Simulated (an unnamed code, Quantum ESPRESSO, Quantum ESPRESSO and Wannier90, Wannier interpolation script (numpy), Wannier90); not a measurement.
## Spin Hall response of SnSb

How well does SnSb turn a charge current into a spin current?

Method: PBE, plane waves, spinors with spin–orbit coupling; Wannier interpolation, in Quantum ESPRESSO and Wannier90.

### Step 1. Starting point

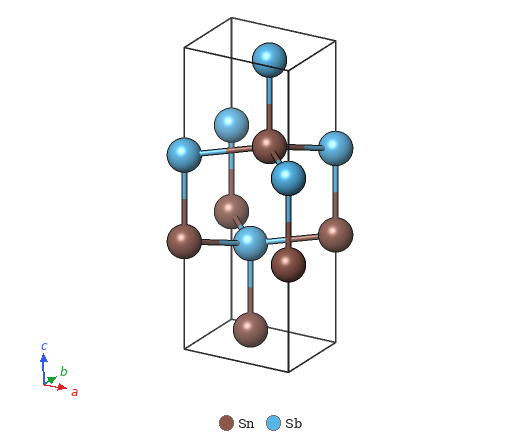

The cell as given, slightly off an axis (tin brown, antimony blue). This picture shows the conventional cell, with its axes. Some periodic images of atoms are drawn too.

The cell is taken from the Materials Project. The cell comes from a database of computed structures and need not be a phase that has been made.

### Step 2. Self-consistent run

Without spin–orbit coupling the spin Hall conductivity of a non-magnetic crystal vanishes, so the run uses two-component states. It also sets the energy scale for the windows of the Wannier step.

Contents of scf.in:

```
&control
  calculation = 'scf', prefix = 'w', outdir = './tmp', pseudo_dir = './pseudo'
/
&system
  ibrav = 0, nat = 2, ntyp = 2
  ecutwfc = 68
  occupations = 'smearing', smearing = 'fd', degauss = 0.003675
  nbnd = 39
  noncolin = .true., lspinorb = .true.
/
&electrons
  conv_thr = 1e-09, mixing_beta = 0.4, mixing_mode = 'plain', electron_maxstep = 100
/
CELL_PARAMETERS angstrom
 2.54560564 1.46970610 3.37576557
 -2.54560564 1.46970610 3.37576557
 0.00000000 -2.93941221 3.37576557
ATOMIC_SPECIES
 Sn 1.0 Sn.upf
 Sb 1.0 Sb.upf
ATOMIC_POSITIONS crystal
 Sn 0.35674000 0.35674000 0.35674000
 Sb 0.64326000 0.64326000 0.64326000
K_POINTS automatic
 5 5 5 0 0 0
```

Run with:

```sh
$ OMP_NUM_THREADS=1 mpirun -n 4 pw.x -nk 4 -in scf.in > scf.out
```

The log of the run:

```text
[excerpt: banner, timings and solver notes left out]
Program PWSCF v.7.5 starts
     bravais-lattice index     =            0
     lattice parameter (alat)  =       8.4587  a.u.
     unit-cell volume          =     511.3777 (a.u.)^3
     number of atoms/cell      =            2
     number of atomic types    =            2
     number of electrons       =        29.00
     number of Kohn-Sham states=           39
     kinetic-energy cutoff     =      68.0000  Ry
     charge density cutoff     =     272.0000  Ry
     scf convergence threshold =      1.0E-09
     mixing beta               =       0.4000
     number of iterations used =            8  plain     mixing
     Exchange-correlation= PBE
                           (   1   4   3   4   0   0   0)
     Non magnetic calculation with spin-orbit
     celldm(1)=   8.458701  celldm(2)=   0.000000  celldm(3)=   0.000000
     celldm(4)=   0.000000  celldm(5)=   0.000000  celldm(6)=   0.000000
     crystal axes: (cart. coord. in units of alat)
               a(1) = (   0.568704   0.328341   0.754167 )
               a(2) = (  -0.568704   0.328341   0.754167 )
               a(3) = (   0.000000  -0.656683   0.754167 )
     reciprocal axes: (cart. coord. in units 2 pi/alat)
               b(1) = (  0.879192  0.507602  0.441989 )
               b(2) = ( -0.879192  0.507602  0.441989 )
               b(3) = (  0.000000 -1.015203  0.441989 )
     PseudoPot. # 1 for Sn read from file:
     ./pseudo/Sn.upf
     Pseudo is Norm-conserving + core correction, Zval = 14.0
     Generated using ONCVPSP code by D. R. Hamann
     PseudoPot. # 2 for Sb read from file:
     ./pseudo/Sb.upf
     Pseudo is Norm-conserving + core correction, Zval = 15.0
     Generated using ONCVPSP code by D. R. Hamann
     atomic species   valence    mass     pseudopotential
     Sn               14.00     1.00000     Sn( 1.00)
     Sb               15.00     1.00000     Sb( 1.00)
      6 Sym. Ops. (no inversion) found
   Cartesian axes
     site n.     atom                  positions (alat units)
         1        Sn     tau(   1) = (  -0.0000000  -0.0000000   0.8071245  )
         2        Sb     tau(   2) = (   0.0000000  -0.0000000   1.4553761  )
     number of k points=    19  Fermi-Dirac smearing, width (Ry)=  0.0037
                       cart. coord. in units 2pi/alat
        k(    1) = (   0.0000000   0.0000000   0.0000000), wk =   0.0080000
        k(    2) = (   0.0000000  -0.2030407   0.0883978), wk =   0.0480000
[... cut ...]
   -21.2565 -21.2564 -15.0304 -15.0262 -15.0090 -15.0056 -14.0010 -13.9948
   -13.9751 -13.9715 -13.9705 -13.9681  -2.3329  -2.3216   0.0559   0.1018
     3.6281   3.7270   4.6067   4.6623   7.8513   7.9640   9.7927   9.9485
    10.2744  10.4048  11.7268  11.7593  13.1755  13.3112  14.1331
          k = 0.5275 0.3046-0.2652 (  4828 PWs)   bands (ev):
   -22.5316 -22.5316 -22.4969 -22.4969 -21.2998 -21.2998 -21.2652 -21.2652
   -21.2558 -21.2558 -15.0284 -15.0284 -15.0091 -15.0060 -13.9989 -13.9979
   -13.9754 -13.9722 -13.9689 -13.9684  -1.9430  -1.9281  -0.2001  -0.1605
     3.8729   3.9583   4.0917   4.1111   6.5295   6.5594   9.8950  10.1396
    10.5402  10.7602  11.7885  11.7905  14.0316  14.1323  15.1617
          k =-0.0000-0.0000 0.5304 (  4864 PWs)   bands (ev):
   -22.5321 -22.5320 -22.4973 -22.4973 -21.3001 -21.3001 -21.2652 -21.2651
   -21.2563 -21.2563 -15.0296 -15.0288 -15.0087 -15.0087 -13.9995 -13.9995
   -13.9761 -13.9761 -13.9687 -13.9678  -2.4519  -2.4519   1.1095   1.1095
     4.5411   4.5411   4.7136   4.7136   4.9719   4.9730   8.9164   8.9164
     9.1606   9.1617  11.3355  11.3355  13.3109  13.3109  14.8737
          k =-0.0000 0.8122 0.1768 (  4868 PWs)   bands (ev):
   -22.5321 -22.5321 -22.4975 -22.4974 -21.3001 -21.3001 -21.2653 -21.2653
   -21.2564 -21.2563 -15.0290 -15.0287 -15.0097 -15.0071 -13.9992 -13.9987
   -13.9769 -13.9744 -13.9681 -13.9680  -2.0712  -2.0616   0.3615   0.4042
     3.5705   3.6688   4.4895   4.5107   6.0929   6.1452   8.9552   8.9667
     9.7316   9.7322  11.8461  11.8486  14.2065  14.2479  14.6989
     the Fermi energy is     7.2652 ev
!    total energy              =    -339.36819667 Ry
     estimated scf accuracy    <          1.6E-10 Ry
     smearing contrib. (-TS)   =      -0.00084224 Ry
     internal energy E=F+TS    =    -339.36735444 Ry
     The total energy is F=E-TS. E is the sum of the following terms:
     one-electron contribution =    -167.51593806 Ry
     hartree contribution      =      97.64093378 Ry
     xc contribution           =     -89.41344523 Ry
     ewald contribution        =    -180.07890493 Ry
     convergence has been achieved in   9 iterations
     XML data file, charge density, pseudopotentials, collected wavefunctions
     Called by init_run:
     Called by electrons:
     Called by c_bands:
     Called by *egterg:
     Called by h_psi:
                                        0.00s GPU  (     230 calls)
     General routines
     Parallel routines
=------------------------------------------------------------------------------=
   JOB DONE.
=------------------------------------------------------------------------------=
=------------------------------------------------------------------------------=
   JOB DONE.
=------------------------------------------------------------------------------=
```

It took 37 s on 4 MPI ranks of Arm Neoverse V1, shared host; 2.5 min of CPU time.

Read from the output:

* Fermi energy: 7.265 eV

The run, held to time reversal, converged; its Fermi energy lies at 7.27 eV on this program's zero.

### Step 3. Reference path

A path that lies mostly off the mesh serves as the test of the interpolation.

Contents of bands.in:

```
&control
  calculation = 'bands', prefix = 'w', outdir = './tmp', pseudo_dir = './pseudo', verbosity = 'low'
/
&system
  ibrav = 0, nat = 2, ntyp = 2
  ecutwfc = 68
  occupations = 'smearing', smearing = 'fd', degauss = 0.003675
  nbnd = 39
  noncolin = .true., lspinorb = .true.
/
&electrons
  conv_thr = 1e-09, mixing_beta = 0.4, mixing_mode = 'plain', electron_maxstep = 100, diago_full_acc = .true.
/
CELL_PARAMETERS angstrom
 2.54560564 1.46970610 3.37576557
 -2.54560564 1.46970610 3.37576557
 0.00000000 -2.93941221 3.37576557
ATOMIC_SPECIES
 Sn 1.0 Sn.upf
 Sb 1.0 Sb.upf
ATOMIC_POSITIONS crystal
 Sn 0.35674000 0.35674000 0.35674000
 Sb 0.64326000 0.64326000 0.64326000
K_POINTS crystal_b
6
 0.00000000 0.00000000 0.00000000 10
 0.50000000 0.50000000 0.50000000 10
 0.70696881 0.29303119 0.50000000 10
 0.50000000 -0.29303119 0.29303119 10
 0.50000000 -0.00000000 -0.00000000 10
 0.00000000 0.00000000 0.00000000 10
```

Run with:

```sh
$ OMP_NUM_THREADS=1 mpirun -n 4 pw.x -nk 4 -in bands.in > bands.out
```

The log of the run:

```text
[excerpt: banner, timings and solver notes left out]
[banner, memory and clock lines left out]
     bravais-lattice index     =            0
     lattice parameter (alat)  =       8.4587  a.u.
     unit-cell volume          =     511.3777 (a.u.)^3
     number of atoms/cell      =            2
     number of atomic types    =            2
     number of electrons       =        29.00
     number of Kohn-Sham states=           39
     kinetic-energy cutoff     =      68.0000  Ry
     charge density cutoff     =     272.0000  Ry
     Exchange-correlation= PBE
[...]
8.7675   8.7722   9.7747   9.8132  12.3156  12.3168  14.1587
          k = 0.0000 0.0000 0.0000 (  4835 PWs)   bands (ev):
   -22.5322 -22.5322 -22.4980 -22.4980 -21.3001 -21.3001 -21.2665 -21.2665
   -21.2572 -21.2572 -15.0301 -15.0301 -15.0076 -15.0076 -14.0001 -14.0001
   -13.9738 -13.9738 -13.9706 -13.9706  -3.8648  -3.8648   3.6817   3.6817
     5.5047   5.5047   6.0267   6.0267   6.9389   6.9389   8.3474   8.3474
     8.6998   8.6998   9.8030   9.8030  12.2436  12.2436  14.3980
     XML data file, pseudopotentials, collected wavefunctions
                                        0.00s GPU  (     790 calls)
                                        0.00s GPU  (     790 calls)
```

Elapsed: 79 s, on 4 MPI ranks.

### Step 4. Non-self-consistent run

This interface needs every point of a uniform mesh, without symmetry, and many empty states for the outer window.

Contents of nscf.in:

```
&control
  calculation = 'nscf', prefix = 'w', outdir = './tmp', pseudo_dir = './pseudo', verbosity = 'low'
/
&system
  ibrav = 0, nat = 2, ntyp = 2
  ecutwfc = 68
  occupations = 'smearing', smearing = 'fd', degauss = 0.003675
  nbnd = 46
  noncolin = .true., lspinorb = .true.
  nosym = .true., noinv = .true.
/
&electrons
  conv_thr = 1e-09, mixing_beta = 0.4, mixing_mode = 'plain', electron_maxstep = 100, diago_full_acc = .true.
/
CELL_PARAMETERS angstrom
 2.54560564 1.46970610 3.37576557
 -2.54560564 1.46970610 3.37576557
 0.00000000 -2.93941221 3.37576557
ATOMIC_SPECIES
 Sn 1.0 Sn.upf
 Sb 1.0 Sb.upf
ATOMIC_POSITIONS crystal
 Sn 0.35674000 0.35674000 0.35674000
 Sb 0.64326000 0.64326000 0.64326000
K_POINTS crystal
64
 0.0000000000 0.0000000000 0.0000000000 0.01562500
 0.0000000000 0.0000000000 0.2500000000 0.01562500
 0.0000000000 0.0000000000 0.5000000000 0.01562500
 ... (the rest of the uniform mesh)
```

Run with:

```sh
$ OMP_NUM_THREADS=1 mpirun -n 4 pw.x -nk 4 -in nscf.in > nscf.out
```

The log of the run:

```text
[excerpt: banner, timings and solver notes left out]
[banner, memory and clock lines left out]
     bravais-lattice index     =            0
     lattice parameter (alat)  =       8.4587  a.u.
     unit-cell volume          =     511.3777 (a.u.)^3
     number of atoms/cell      =            2
     number of atomic types    =            2
     number of electrons       =        29.00
     number of Kohn-Sham states=           46
     kinetic-energy cutoff     =      68.0000  Ry
     charge density cutoff     =     272.0000  Ry
[...]
-21.2570 -21.2570 -15.0303 -15.0289 -15.0082 -15.0082 -13.9996 -13.9996
   -13.9737 -13.9737 -13.9715 -13.9700  -3.2323  -3.2323   2.3540   2.3540
     4.8928   4.8928   5.3243   5.3264   5.6341   5.6341   9.0480   9.0480
     9.3517   9.3538  10.3189  10.3189  12.8072  12.8072  13.2803  13.2803
    13.3242  13.3246  17.1349  17.1349  19.3429  19.3429
     the Fermi energy is     7.0480 ev
     (compare with:     7.2652 eV, computed in scf)
     XML data file, pseudopotentials, collected wavefunctions
                                        0.00s GPU  (    1128 calls)
                                        0.00s GPU  (    1128 calls)
```

The job ended after 2.3 min (4 MPI ranks).

### Step 5. The interface to Wannier90

Overlaps between neighbouring points give spreads and the position operator; the spin matrices serve the spin current.

Contents of pw2wan.in:

```
&inputpp
  outdir = './tmp', prefix = 'w', seedname = 'w'
  write_mmn = .true., write_amn = .true., write_spn = .true., spn_formatted = .true.
/
```

Run with:

```sh
$ OMP_NUM_THREADS=1 mpirun -n 4 pw2wannier90.x -in pw2wan.in > pw2wannier90.out
```

The log of the run:

```text
[excerpt: banner, timings and solver notes left out]
[banner, memory and clock lines left out]
     Reading nscf_save data
     ./tmp/w.save/
     IMPORTANT: XC functional enforced from input :
     Exchange-correlation= PBE
                           (   1   4   3   4   0   0   0)
     Any further DFT definition will be discarded
     Please, verify this is what you really want
     Reading collected, re-writing distributed wavefunctions
      Spin CASE ( non-collinear )
  Wannier mode is: standalone
  -----------------
  *** Reading nnkp
  -----------------
[...]
-0.000000   -0.000000    0.807124  1  1  1    1.000000
[... cut ...]
  *** Compute  A projections
  Number of local k points =       64
  AMN calculated
  ---------------
  *** Compute  M
  ---------------
  Number of local k points =       64
  MMN calculated
  ------------------
  *** Compute  Spin
  ------------------
  Number of local k points =       64
  SPIN calculated
  *** Orbital terms are not computed
  *** SHC terms are not computed
  ----------------
  *** Write bands
  ----------------
  *** Plot info is not printed
  *** Parity info is not printed
  ------------
  *** Stop pp
  ------------
     Internal routines:
     Internal routines:
```

Wall time 21 s (4 MPI ranks).

### Step 6. Wannier90

The subspace is chosen for smoothness across the zone with the frozen states kept; with no localisation steps the functions are the projections of the trial orbitals on that subspace.

Contents of w.win:

```
num_wann = 16
num_bands = 26
exclude_bands = 1-20
dis_win_max = 15.18
dis_froz_max = 9.7
dis_num_iter = 100
dis_conv_tol = 1e-7
dis_mix_ratio = 0.8
num_iter = 0
conv_tol = 1e-6
conv_window = 4
num_print_cycles = 50
guiding_centres = true
spinors = true
spn_formatted = true
write_u_matrices = true
begin projections
f=0.356740,0.356740,0.356740:s;p
f=0.643260,0.643260,0.643260:s;p
end projections
begin unit_cell_cart
ang
 2.54560564 1.46970610 3.37576557
 -2.54560564 1.46970610 3.37576557
 0.00000000 -2.93941221 3.37576557
end unit_cell_cart
begin atoms_frac
Sn 0.35674000 0.35674000 0.35674000
Sb 0.64326000 0.64326000 0.64326000
end atoms_frac
mp_grid = 4 4 4
begin kpoints
 0.0000000000 0.0000000000 0.0000000000
 0.0000000000 0.0000000000 0.2500000000
 0.0000000000 0.0000000000 0.5000000000
 ... (the rest of the uniform mesh)
end kpoints
```

Run with:

```sh
$ OMP_NUM_THREADS=1 mpirun -n 4 wannier90.x w > wannier90.out
```

The log of the run:

```text
[excerpt: banners, tables of k-points and intermediate centres left out]
                                    SYSTEM
                                    ------
                              Lattice Vectors (Ang)
                    a_1     2.545606   1.469706   3.375766
                    a_2    -2.545606   1.469706   3.375766
                    a_3     0.000000  -2.939412   3.375766
                   Unit Cell Volume:      75.77835  (Ang^3)
                        Reciprocal-Space Vectors (Ang^-1)
                    b_1     1.234124   0.712522   0.620421
                    b_2    -1.234124   0.712522   0.620421
                    b_3     0.000000  -1.425043   0.620421
 *----------------------------------------------------------------------------*
 |   Site       Fractional Coordinate          Cartesian Coordinate (Ang)     |
 +----------------------------------------------------------------------------+
 | sn   1   0.35674   0.35674   0.35674   |   -0.00000  -0.00000   3.61281    |
 | sb   1   0.64326   0.64326   0.64326   |    0.00000  -0.00000   6.51448    |
 *----------------------------------------------------------------------------*
                                ------------
                                K-POINT GRID
                                ------------
             Grid size =  4 x  4 x  4      Total points =   64
 *---------------------------------- MAIN ------------------------------------*
 |  Number of Wannier Functions               :                16             |
 |  Number of Objective Wannier Functions     :                16             |
 |  Number of input Bloch states              :                26             |
[... cut ...]
                   ------------------------------------------
 +---------------------------------------------------------------------+<-- DIS
 |  Iter     Omega_I(i-1)      Omega_I(i)      Delta (frac.)    Time   |<-- DIS
 +---------------------------------------------------------------------+<-- DIS
[... further iterations ...]
             <<<      Delta < 1.000E-07  over  3 iterations     >>>
             <<< Disentanglement convergence criteria satisfied >>>
        Final Omega_I    30.21779807 (Ang^2)
 +----------------------------------------------------------------------------+
 Writing checkpoint file w.chk... done
 *------------------------------- WANNIERISE ---------------------------------*
[... further iterations ...]
 | Iter  Delta Spread     RMS Gradient      Spread (Ang^2)  |<-- CONV
 +--------------------------------------------------------------------+<-- CONV
 Initial State
      0     0.443E+02     0.0000000000       44.2987021386  <-- CONV
 Final State
  WF centre and spread    1  (  0.000000, -0.000000,  3.623080 )     1.89298030
  WF centre and spread    2  ( -0.000000,  0.000000,  3.623080 )     1.89298030
  WF centre and spread    3  (  0.000000,  0.000000,  3.283774 )     3.45168174
  WF centre and spread    4  (  0.000000,  0.000000,  3.283774 )     3.45168173
  WF centre and spread    5  ( -0.000000,  0.164679,  3.699629 )     3.28782820
  WF centre and spread    6  ( -0.000000,  0.164679,  3.699629 )     3.28782820
  WF centre and spread    7  ( -0.000000, -0.170819,  3.699623 )     3.28786793
  WF centre and spread    8  (  0.000000, -0.170819,  3.699623 )     3.28786793
  WF centre and spread    9  (  0.000000,  0.000000,  6.508403 )     1.63750536
  WF centre and spread   10  (  0.000000,  0.000000,  6.508403 )     1.63750536
  WF centre and spread   11  (  0.000000, -0.000000,  6.791173 )     2.95177994
  WF centre and spread   12  ( -0.000000, -0.000000,  6.791173 )     2.95177994
  WF centre and spread   13  ( -0.000000, -0.134211,  6.440803 )     2.81980637
  WF centre and spread   14  (  0.000000, -0.134211,  6.440803 )     2.81980637
  WF centre and spread   15  ( -0.000000,  0.138863,  6.440794 )     2.81990123
  WF centre and spread   16  ( -0.000000,  0.138863,  6.440794 )     2.81990123
  Sum of centres and spreads ( -0.000000, -0.002978, 80.974556 )    44.29870214
         Spreads (Ang^2)       Omega I      =    30.217798069
        ================       Omega D      =     0.264602644
                               Omega OD     =    13.816301426
    Final Spread (Ang^2)       Omega Total  =    44.298702139
 Writing checkpoint file w.chk... done
 *---------------------------------------------------------------------------*
 |                               PLOTTING                                    |
 *---------------------------------------------------------------------------*
 All done: wannier90 exiting
```

This step gave:

```yaml
gauge_invariant_spread: 30.22 Å²
diagonal_spread: 0.2646 Å²
off_diagonal_spread: 13.82 Å²
total_spread: 44.30 Å²
```

(Part 1 of 2 ends here.)

[Logs and program files are shortened in this print: banners, set-up blocks, solver, clock and traceback lines can be left out without a mark of their own.]

[Logs are printed without paths, hosts, clocks, repeated set-up lines and the standing remarks that a program may print on its own settings, such as how far it seeks lower states.]

[Hosts, paths, dates, database ids (printed as entryN), source tags and the programs' standing remarks are cut or masked in the printed files.]

[Where a cell is said to come from a database of computed structures, the database is the Materials Project.]

[Lattice constants of own cells that a recipe calls measured were typed without a cited source.]
